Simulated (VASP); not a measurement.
# Mg₂Ge: zone-centre modes as displacements

Mg₂Ge, cubic, space group Fm3̄m (No. 225); a = 6.357 Å. Drawn is one of the zone-centre modes. The arrows give direction and relative size of each atom's displacement. Modes computed with PBEsol in VASP (12 × 12 × 12 k-points), at the computed lattice constants.

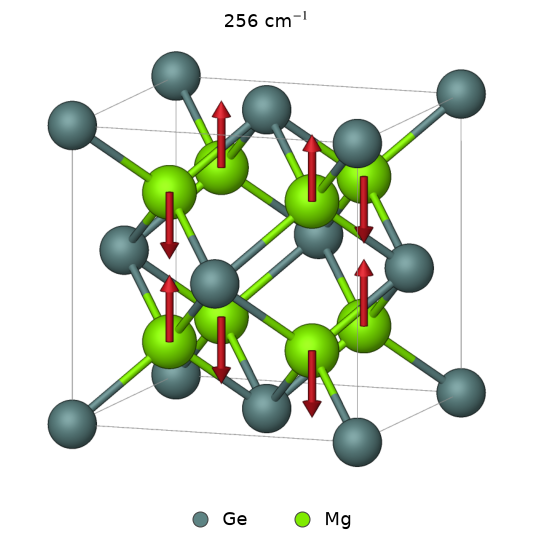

The mode at 256 cm⁻¹ is threefold, so the motion can also point elsewhere; in it only Mg atoms move. It absorbs no infrared light.

Run time: 5.1 min on 4 MPI ranks of AMD EPYC 7R43 (Zen 3), shared host (VASP, DFPT phonons and dielectric response, PBEsol, Mg2Ge, 3 atoms, k-mesh 12×12×12, cutoff 500 eV).
